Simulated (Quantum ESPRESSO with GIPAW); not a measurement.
# Chemical-shift anisotropy of ⁸⁹Y in BaYF₅

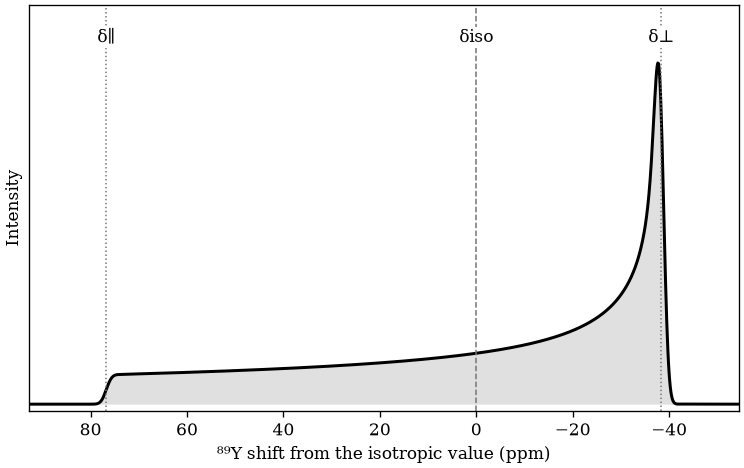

BaYF₅ in the tetragonal space group P4/mmm. GIPAW with PBEsol, as programmed for Quantum ESPRESSO, gave the shielding tensors, after the atoms had been relaxed in the given cell. The plot shows what the Y site would give in a powder that doesn't spin, from the shielding tensor alone; couplings to other nuclei are left out, and 2.1 ppm of broadening is added. No reference line is used, so all values count from the isotropic shift.

Each Y atom has eight F at 2.32 Å. Two of the three principal shifts coincide, so the pattern has one high edge at δ⊥ = −38.4 ppm, where the field lies across the unique axis, and runs out at δ∥ = 76.7 ppm, where it lies along it. Far more crystallites have the axis across the field than along it, which is why the edge at δ⊥ is the high one. The span is 115.1 ppm. Fast spinning at the magic angle would gather all this into one line at zero, the mean of the three. Whether BaYF₅ takes this structure at room conditions isn't tested here.

Values given without a source come from calculations.

Measured cost of this study's runs, whether or not they are used above (PBEsol, BaYF5, 7 atoms, k-mesh 4×4×2, cutoff 55 Ry), all on 4 MPI ranks of Arm Neoverse V2, shared host:

| program | run | wall time |
| --- | --- | --- |
| Quantum ESPRESSO's pw.x | SCF | 13 s |
| Quantum ESPRESSO's gipaw.x | NMR shieldings | 43 s |

Each time is that of one step. Some steps read the files of earlier runs, which need not all be listed here.

[This study's Quantum ESPRESSO runs used a patched development version (8.0dev).]
